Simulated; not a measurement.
# SO2 on Sn (111), part 3 of 4

This session takes Sn and sets out to cut and relax a (111) slab, then adsorb SO2 from several starts and take the binding apart.

DFT PBE+D3(BJ), scalar-relativistic, plane waves, PAW.

## Step 5: The lowest end once more, with its density

The input, input.yaml:

```yaml
crystal:
  lattice:
    - [9.2964173547, 0.0, 0.0]
    - [-4.6482086774, 8.0509335934, 0.0]
    - [0.0, 0.0, 23.9664581156]
  atoms:
    - { symbol: Sn, position: [0.6666666667, 0.3333333333, 0.3337998449] }
    - { symbol: Sn, position: [0.6666666667, 0.8333333333, 0.3337998449] }
    - { symbol: Sn, position: [0.1666666667, 0.3333333333, 0.3337998449] }
    - { symbol: Sn, position: [0.1666666667, 0.8333333333, 0.3337998449] }
    - { symbol: Sn, position: [0.5, 0.5, 0.3733889914] }
    - { symbol: Sn, position: [0.5, 0.0, 0.3733889914] }
    - { symbol: Sn, position: [0.0, 0.5, 0.3733889914] }
    - { symbol: Sn, position: [0.0, 0.0, 0.3733889914] }
    - { symbol: Sn, position: [0.0405974022, 0.2731341296, 0.4614360427] }
    - { symbol: Sn, position: [0.0807939825, -0.2088769461, 0.4607468273] }
    - { symbol: Sn, position: [0.5806631219, 0.2872705595, 0.4604258629] }
    - { symbol: Sn, position: [0.5754036317, -0.2078354599, 0.4618760566] }
    - { symbol: Sn, position: [0.8991663928, 0.4679581833, 0.5199904097] }
    - { symbol: Sn, position: [0.9020875124, -0.0588149342, 0.5160781192] }
    - { symbol: Sn, position: [0.3847227171, 0.4422614575, 0.4983176985] }
    - { symbol: Sn, position: [0.4076576997, -0.041551488, 0.5152870509] }
    - { symbol: O, position: [0.5467747993, 0.3077137822, 0.6039951133] }
    - { symbol: S, position: [0.5684858467, 0.4769412106, 0.5987937039] }
    - { symbol: O, position: [0.7396865352, 0.6035648833, 0.5781677502] }
basis:
  ecutwfc: 420
kpoints:
  mp_grid: { grid: [3, 3, 1] }
hamiltonian:
  xc: pbe
  dispersion: d3bj
scf:
  occupations: { method: gaussian, width: 0.1 }
output:
  forces: true
  eigenvalues: true
  write_density: true
  volumetric_format: npy
efield:
  axis: 3
  dipole_correction: true
  ramp_width: 0.04
```

The run is started by

```sh
$ dft run input.yaml --threads 4 --pin off --max-ram 10240MiB --backend cpu --events-out ev --progress --plain --runs-dir out
```

The program printed:

```text
Warning: RAYON_NUM_THREADS=4 ignored (pool sized by the plan → 4); use --threads N
Engine: dft, aarch64-unknown-linux-gnu
Pseudopotentials: kind: paw
Pseudopotential: Sn, paw, valence charge 14, recommended cutoff 420 eV (normal), Sn.paw
Pseudopotential: O, paw, valence charge 6, recommended cutoff 420 eV (normal), O.paw
Pseudopotential: S, paw, valence charge 6, recommended cutoff 420 eV (normal), S.paw
Functional definition: PBE
  parameter kappa = 0.804
  parameter beta = 0.06672455060314922
  exchange = pbe_x(kappa = kappa, mu = beta*pi^2/3)
  correlation = pbe_c(beta = beta)
Crystal: 19 atoms, lattice volume = 1793.766 Å³
Basis set: ecut = 420 eV, 35025 PW (Γ), exchange–correlation on 128×128×324 points (8 copies of the dense FFT grid, shifted against one another)
Bands: 146, of which v1, the nominal top of the filled ones, is band 121 counted from 1 (120 counted from 0)
Symmetry: 1 space group operations
Space group: P1 (ITA 1), of the structure as read, at distance tolerance 1.2e-4 Å
k-points: 5 of 9 (time reversal used)
Non-local potential: Sn, projectors of the file, l = 0: 2, l = 1: 2, l = 2: 2, l = 3: 2
Non-local potential: O, projectors of the file, l = 0: 2, l = 1: 2, l = 2: 1
Non-local potential: S, projectors of the file, l = 0: 2, l = 1: 2, l = 2: 2
PAW form: soft (Blöchl's): semilocal exchange-correlation on the pseudo side does not see the compensation charge
PAW one-centre angular grid: Sn, 590 points (default); XC on 64 Gauss nodes
PAW one-centre angular grid: O, 110 points (default); XC on 64 Gauss nodes
PAW one-centre angular grid: S, 110 points (default); XC on 64 Gauss nodes
Initial density: superposition of atomic densities (neutral atoms: chi_scale 0, normalization atom), corrected by the library's trained network
Initial wavefunctions: pseudopotential atomic-orbital guess
Functional: x = pbe(κ = 0.804, μ = 0.2195149727645171), c = pbe(β = 0.06672455060314922)
SCF iter   1: F=—  HF=-98422.533589 eV  |F-HF|=—  |Δ(HF+E_count)|=         —  Δρ=1.85e-3  dr2=1.04e-1  ethr=1.77e-3  p=-0.252 e·Å  D=-2.55e-2 V/Å  ΔV_dip=0.61 eV  dr2_dipole=4.05e-3  V_vac-E_F(+/−)=4.72/4.11 eV  ⟨swp⟩=8.0  Hψ=3430  notcnv=0  defer=7
efield: sawtooth ramp at fractional position 0.9489 (placed from the atoms, in the widest stretch of the axis that holds none; the zero of the levels goes with the place), width 0.0400; the density the first Hamiltonian is built on has a dipole p = -0.252 e·Å; the dipole correction subtracts the counter field D = -2.55e-2 V/Å, which shifts the + side's vacuum level by +0.61 eV against the − side's; the planar-averaged density in the ramp window peaks in size at 2.8e-6 e/Å³
preconditioner: auto → LDOS  [insulator: Δε(μ)=0.212 eV  Ē_g=18.393 eV  σ=0.100 eV  W_gap=0.87  n_scr=212 (ndim 8)  ℏωp=13.6 eV  f_vac=0.648  D(μ)=1.85/eV (n_scr^D=2)  ε∞_Penn≈1.5  β→1.0]
SCF iter   2: F=—  HF=-98422.540023 eV  |F-HF|=—  |Δ(HF+E_count)|=   6.43e-3  Δρ=1.17e-3  dr2=7.68e-2  ethr=4.31e-5  p=-0.237 e·Å  D=-2.39e-2 V/Å  ΔV_dip=0.57 eV  dr2_dipole=7.92e-3  V_vac-E_F(+/−)=4.76/4.19 eV  ⟨swp⟩=2.4  Hψ=1486  notcnv=0  defer=82
SCF iter   3: F=—  HF=-98422.527174 eV  |F-HF|=—  |Δ(HF+E_count)|=   1.28e-2  Δρ=3.72e-4  dr2=6.70e-3  ethr=3.17e-5  p=-0.212 e·Å  D=-2.14e-2 V/Å  ΔV_dip=0.51 eV  dr2_dipole=9.58e-4  V_vac-E_F(+/−)=4.67/4.16 eV  ⟨swp⟩=2.0  Hψ=1209  notcnv=0  defer=82
SCF iter   4: F=—  HF=-98422.526529 eV  |F-HF|=—  |Δ(HF+E_count)|=   6.45e-4  Δρ=7.68e-5  dr2=1.63e-4  ethr=2.77e-6  p=-0.219 e·Å  D=-2.21e-2 V/Å  ΔV_dip=0.53 eV  dr2_dipole=5.26e-7  V_vac-E_F(+/−)=4.69/4.16 eV  ⟨swp⟩=2.0  Hψ=1005  notcnv=0  defer=82
SCF iter   5: F=—  HF=-98422.526536 eV  |F-HF|=—  |Δ(HF+E_count)|=   6.39e-6  Δρ=2.64e-5  dr2=2.35e-5  ethr=6.72e-8  p=-0.218 e·Å  D=-2.20e-2 V/Å  ΔV_dip=0.53 eV  dr2_dipole=4.12e-6  V_vac-E_F(+/−)=4.69/4.16 eV  ⟨swp⟩=2.0  Hψ=1255  notcnv=0  defer=82
SCF iter   6: F=—  HF=-98422.526921 eV  |F-HF|=—  |Δ(HF+E_count)|=   3.86e-4  Δρ=6.57e-6  dr2=1.41e-6  ethr=9.70e-9  p=-0.219 e·Å  D=-2.21e-2 V/Å  ΔV_dip=0.53 eV  dr2_dipole=2.60e-8  V_vac-E_F(+/−)=4.69/4.16 eV  ⟨swp⟩=2.0  Hψ=1335  notcnv=0  defer=34
SCF iter   7: F=—  HF=-98422.526922 eV  |F-HF|=—  |Δ(HF+E_count)|=   9.67e-7  Δρ=2.58e-6  dr2=1.64e-7  ethr=5.83e-10  p=-0.219 e·Å  D=-2.21e-2 V/Å  ΔV_dip=0.53 eV  dr2_dipole=4.30e-9  V_vac-E_F(+/−)=4.69/4.16 eV  ⟨swp⟩=2.6  Hψ=1215  notcnv=0  defer=34
SCF iter   8: F=-98422.526922 eV  HF=-98422.526922 eV  |F-HF|=4.14e-8  |Δ(HF+E_count)|=   2.48e-7  Δρ=6.00e-7  dr2=6.05e-9  ethr=4.13e-11  p=-0.219 e·Å  D=-2.21e-2 V/Å  ΔV_dip=0.53 eV  dr2_dipole=2.68e-11  V_vac-E_F(+/−)=4.69/4.16 eV  ⟨swp⟩=20.4  Hψ=3924  notcnv=0
SCF 1 converged in 8 iterations: F = -98422.526922 eV  dr2 = 6.05e-9
SCF converged after 8 iterations
Free energy (F): -98422.526922 eV
Harris-Foulkes:  -98422.526922 eV  (|F-HF|=4.14e-8)
Internal energy: -98422.516489 eV  (E = F + TS)
E sigma→0 (E₀):  -98422.521705 eV
Entropy (-TS):   -0.010434 eV (-0.549 meV/atom)
Fermi energy:    -0.529688 eV
Dipole field:    D = -0.022054 V/Å  (p = -0.218621 e·Å, saw-weighted, corrected)
Work function:   Φ+ = 4.6903 eV   Φ− = 4.1618 eV
Levels:          The Fermi level and band energies are counted from a zero that moves with the ramp; work functions are not
--- Per-component energies (eV) ---
  E_band       = -3985.896495
  E_kinetic    = 3439.213023
  E_local      = -162204.661493  (includes V_loc(G=0)·N_el)
  E_nonlocal   = -393.507609
  E_hartree    = 81366.801539
  E_xc         = -6358.824723
  E_vxc        = -1802.112341  (∫ρ·V_xc dr)
  E_paw        = -67092.692395  (= ΣΔE_a)
  E_vpaw       = -5753.861333  (= ΣTr[D̂ρ^β])
  E_aug_tail   = 0.004772  (compensation charges beyond the density's cutoff)
  E_efield     = 0.002411  (sawtooth field / dipole correction)
  E_vefield    = -4.576000  (∫n·V_field dr)
  E_ewald      = 52825.177481
  E_disp       = -4.029492  (pairwise vdW)
  E_smearing   = -0.010434  (= −TS)
  E_closure    = 0.000000  (closes the sum)
  Σ components = -98422.526922   (vs F -98422.526922, Δ=0.00e0)
--- Forces (eV/Å), atoms counted from 1 ---
  atom   1  Sn     0.05644487     0.08570339    -0.57240560
  atom   2  Sn     0.09338823     0.03707329    -0.61790500
  atom   3  Sn     0.11448814     0.03172417    -0.74205529
  atom   4  Sn     0.10072948     0.07087689    -0.68596395
  atom   5  Sn    -0.06947837    -0.00716629     0.43203229
  atom   6  Sn    -0.07967801    -0.10227732     0.71442738
  atom   7  Sn    -0.05770399    -0.08817509     0.72622793
  atom   8  Sn    -0.14722691    -0.01706468     0.73825756
  atom   9  Sn    -0.00356639    -0.00125959     0.00343378
  atom  10  Sn     0.00172203    -0.00309210    -0.00087140
  atom  11  Sn    -0.00393832    -0.00059329    -0.00089438
  atom  12  Sn    -0.00299461     0.00273937    -0.00193029
  atom  13  Sn    -0.00329271    -0.00019302    -0.00248403
  atom  14  Sn    -0.00096867    -0.00647749     0.00606666
  atom  15  Sn     0.00466990     0.00216528    -0.00501577
  atom  16  Sn     0.00087256    -0.00008006     0.00271436
  atom  17  O     -0.01718151     0.01954657    -0.00321387
  atom  18  S      0.00932532    -0.03121419     0.01419802
  atom  19  O      0.00438319     0.00776097    -0.00463063
  max |Σ_I F_I| component: 1.22e-5 eV/Å
--- Band table (eV; the first three rows and the last of 5) ---
  k-point 0: bands = ["-23.1978", "-22.1976", "-22.1952", "-22.1902", "-22.1627", "-22.1467", "-22.1401", "-22.1299", "-22.1284", "-22.1185", "-22.1041", "-22.0981", "-22.0967", "-22.0862", "-22.0739", "-22.0652", "-22.0577", "-22.0472", "-22.0425", "-22.0224", "-22.0164", "-21.9933", "-21.9793", "-21.9721", "-21.9602", "-21.9493", "-21.9361", "-21.9299", "-21.9256", "-21.9160", "-21.9074", "-21.9007", "-21.8980", "-21.8897", "-21.8794", "-21.8770", "-21.8685", "-21.8616", "-21.8575", "-21.8500", "-21.8411", "-21.8368", "-21.8294", "-21.8267", "-21.8149", "-21.8118", "-21.8042", "-21.8012", "-21.7945", "-21.7921", "-21.7885", "-21.7835", "-21.7806", "-21.7754", "-21.7745", "-21.7723", "-21.7676", "-21.7625", "-21.7556", "-21.7528", "-21.7488", "-21.7423", "-21.7371", "-21.7347", "-21.7317", "-21.7219", "-21.7197", "-21.7163", "-21.7106", "-21.7019", "-21.6968", "-21.6959", "-21.6916", "-21.6861", "-21.6810", "-21.6781", "-21.6712", "-21.6441", "-21.6357", "-21.6327", "-21.6104", "-20.7821", "-11.5167", "-10.9076", "-9.4923", "-9.2522", "-9.1763", "-9.1671", "-8.0613", "-7.9383", "-7.9287", "-7.7450", "-7.7117", "-7.3220", "-7.1706", "-6.9322", "-6.7560", "-6.4179", "-6.1260", "-5.9340", "-5.0910", "-4.1737", "-3.9159", "-3.5106", "-3.2972", "-3.1547", "-3.0306", "-2.9586", "-2.5077", "-2.4746", "-2.3629", "-1.9990", "-1.8956", "-1.8370", "-1.7745", "-1.4065", "-1.3246", "-1.2361", "-1.1667", "-1.1300", "-0.8976", "-0.3891", "-0.2897", "-0.2564", "-0.0567", "0.2419", "0.3521", "0.8219", "0.9615", "0.9656", "1.1177", "1.3460", "1.4099", "1.6795", "1.9126", "2.0956", "2.2136", "2.2564", "2.5002", "2.7328", "2.9793", "3.2792", "3.4400", "3.5378", "3.6259", "3.7820"]
  k-point 1: bands = ["-23.1978", "-22.2057", "-22.2039", "-22.1911", "-22.1712", "-22.1520", "-22.1475", "-22.1283", "-22.1239", "-22.1144", "-22.1018", "-22.0924", "-22.0898", "-22.0743", "-22.0645", "-22.0562", "-22.0486", "-22.0427", "-22.0386", "-22.0277", "-22.0141", "-21.9962", "-21.9790", "-21.9762", "-21.9609", "-21.9530", "-21.9420", "-21.9335", "-21.9248", "-21.9187", "-21.9058", "-21.9021", "-21.8953", "-21.8848", "-21.8790", "-21.8728", "-21.8641", "-21.8621", "-21.8528", "-21.8496", "-21.8463", "-21.8389", "-21.8308", "-21.8279", "-21.8232", "-21.8137", "-21.8083", "-21.8028", "-21.7995", "-21.7958", "-21.7929", "-21.7861", "-21.7829", "-21.7794", "-21.7747", "-21.7696", "-21.7647", "-21.7621", "-21.7580", "-21.7550", "-21.7485", "-21.7414", "-21.7395", "-21.7332", "-21.7323", "-21.7240", "-21.7199", "-21.7194", "-21.7117", "-21.7029", "-21.6965", "-21.6949", "-21.6879", "-21.6856", "-21.6782", "-21.6734", "-21.6640", "-21.6474", "-21.6336", "-21.6268", "-21.6103", "-20.7821", "-11.5170", "-10.6632", "-9.9592", "-9.4746", "-9.3507", "-8.9800", "-8.3627", "-7.9160", "-7.7528", "-7.5914", "-7.3208", "-7.2130", "-6.9941", "-6.9287", "-6.6739", "-6.1132", "-5.9271", "-5.3983", "-5.1314", "-4.6643", "-4.2200", "-3.8135", "-3.7477", "-3.6061", "-3.4434", "-3.0996", "-2.8356", "-2.5536", "-2.3754", "-2.2619", "-2.0343", "-1.9167", "-1.8073", "-1.5718", "-1.4872", "-1.3061", "-1.1569", "-1.0602", "-0.8765", "-0.1001", "0.0564", "0.1424", "0.3400", "0.6036", "0.8223", "1.0938", "1.2415", "1.5005", "1.6139", "1.6758", "1.9174", "2.0044", "2.1859", "2.2400", "2.2922", "2.5872", "2.7129", "2.7996", "2.8984", "3.1927", "3.4281", "3.6060", "3.6597", "3.7056"]
  k-point 2: bands = ["-23.1979", "-22.2045", "-22.2020", "-22.1903", "-22.1693", "-22.1523", "-22.1420", "-22.1320", "-22.1278", "-22.1158", "-22.1128", "-22.0918", "-22.0862", "-22.0813", "-22.0745", "-22.0608", "-22.0476", "-22.0330", "-22.0312", "-22.0226", "-22.0135", "-21.9936", "-21.9783", "-21.9740", "-21.9610", "-21.9472", "-21.9394", "-21.9346", "-21.9278", "-21.9184", "-21.9080", "-21.9019", "-21.8927", "-21.8895", "-21.8812", "-21.8707", "-21.8650", "-21.8616", "-21.8493", "-21.8463", "-21.8406", "-21.8357", "-21.8323", "-21.8266", "-21.8228", "-21.8166", "-21.8126", "-21.8080", "-21.8046", "-21.7934", "-21.7921", "-21.7875", "-21.7844", "-21.7804", "-21.7768", "-21.7731", "-21.7674", "-21.7596", "-21.7554", "-21.7523", "-21.7469", "-21.7442", "-21.7383", "-21.7365", "-21.7287", "-21.7269", "-21.7229", "-21.7151", "-21.7129", "-21.7047", "-21.7021", "-21.6975", "-21.6957", "-21.6775", "-21.6748", "-21.6692", "-21.6633", "-21.6430", "-21.6353", "-21.6270", "-21.6090", "-20.7821", "-11.5187", "-10.6766", "-10.0358", "-9.3256", "-9.2439", "-8.9680", "-8.3431", "-7.8876", "-7.8381", "-7.7602", "-7.6191", "-7.3034", "-7.0327", "-6.8709", "-6.4147", "-6.0243", "-5.9205", "-5.4336", "-5.1827", "-4.2770", "-4.1579", "-3.8737", "-3.5667", "-3.5048", "-3.3978", "-2.8979", "-2.7942", "-2.7515", "-2.6233", "-2.3744", "-2.3008", "-2.2561", "-2.2251", "-1.5076", "-1.2091", "-1.1890", "-1.0013", "-0.9358", "-0.6255", "-0.4284", "-0.1082", "0.1979", "0.4378", "0.6049", "0.9015", "0.9994", "1.2268", "1.3063", "1.3961", "1.5665", "1.7047", "1.8182", "2.0947", "2.5749", "2.6093", "2.8090", "2.9290", "2.9849", "3.0874", "3.2173", "3.4118", "3.5649", "3.7314", "3.8336"]
  k-point 4: bands = ["-23.1979", "-22.2035", "-22.2024", "-22.1949", "-22.1712", "-22.1531", "-22.1426", "-22.1333", "-22.1284", "-22.1141", "-22.0995", "-22.0901", "-22.0868", "-22.0736", "-22.0678", "-22.0563", "-22.0462", "-22.0440", "-22.0382", "-22.0286", "-22.0140", "-21.9948", "-21.9805", "-21.9754", "-21.9637", "-21.9506", "-21.9404", "-21.9322", "-21.9259", "-21.9162", "-21.9064", "-21.8996", "-21.8932", "-21.8891", "-21.8828", "-21.8722", "-21.8688", "-21.8642", "-21.8545", "-21.8471", "-21.8432", "-21.8377", "-21.8298", "-21.8260", "-21.8227", "-21.8168", "-21.8103", "-21.8024", "-21.7979", "-21.7958", "-21.7934", "-21.7885", "-21.7845", "-21.7818", "-21.7785", "-21.7708", "-21.7663", "-21.7609", "-21.7572", "-21.7492", "-21.7473", "-21.7421", "-21.7382", "-21.7328", "-21.7288", "-21.7252", "-21.7186", "-21.7148", "-21.7107", "-21.7060", "-21.6962", "-21.6908", "-21.6889", "-21.6852", "-21.6787", "-21.6764", "-21.6659", "-21.6484", "-21.6313", "-21.6298", "-21.6098", "-20.7821", "-11.5184", "-10.6617", "-9.9542", "-9.4946", "-9.3369", "-8.9786", "-8.3462", "-7.9242", "-7.7847", "-7.5855", "-7.2978", "-7.1759", "-7.1066", "-6.8103", "-6.6689", "-6.1651", "-6.0140", "-5.3683", "-5.0587", "-4.6219", "-4.2274", "-3.8661", "-3.7427", "-3.6102", "-3.4675", "-3.1525", "-2.7802", "-2.5380", "-2.3791", "-2.2596", "-2.0551", "-1.8656", "-1.8053", "-1.5850", "-1.4965", "-1.2924", "-1.1326", "-1.0051", "-0.9452", "-0.1079", "0.0747", "0.1240", "0.3271", "0.6021", "0.7888", "1.1102", "1.2292", "1.5050", "1.6185", "1.6849", "1.9017", "1.9793", "2.1974", "2.2305", "2.3223", "2.5926", "2.6977", "2.8162", "2.8949", "3.1985", "3.4325", "3.6030", "3.6555", "3.7332"]
```

Wall time 45 s (4 threads of Arm Neoverse V2, shared host); peak memory 4.5 GiB.

From the log: work function 4.69 eV (top face), 4.16 eV (bottom face); gap on the mesh 0.20 eV, too small against the smearing to count; dipole along +c -0.219 e·Å per cell.

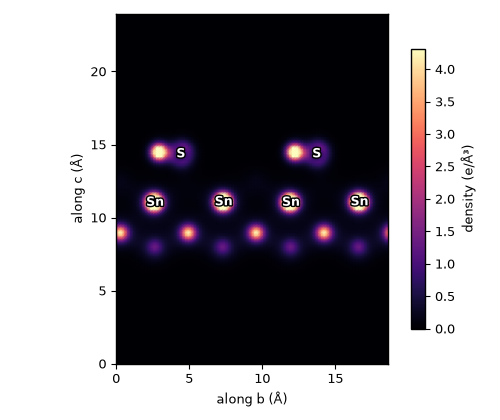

Density in a lattice plane of the grid's cell (edges 9.30 and 23.97 Å, at 0.568 of the third edge), which holds Sn and S. Only atoms in the plane are labelled; the density scale stops at 4.32 e/Å³. It is the smooth density of the valence electrons, not physical close to the nuclei.

(Part 3 of 4 ends here.)
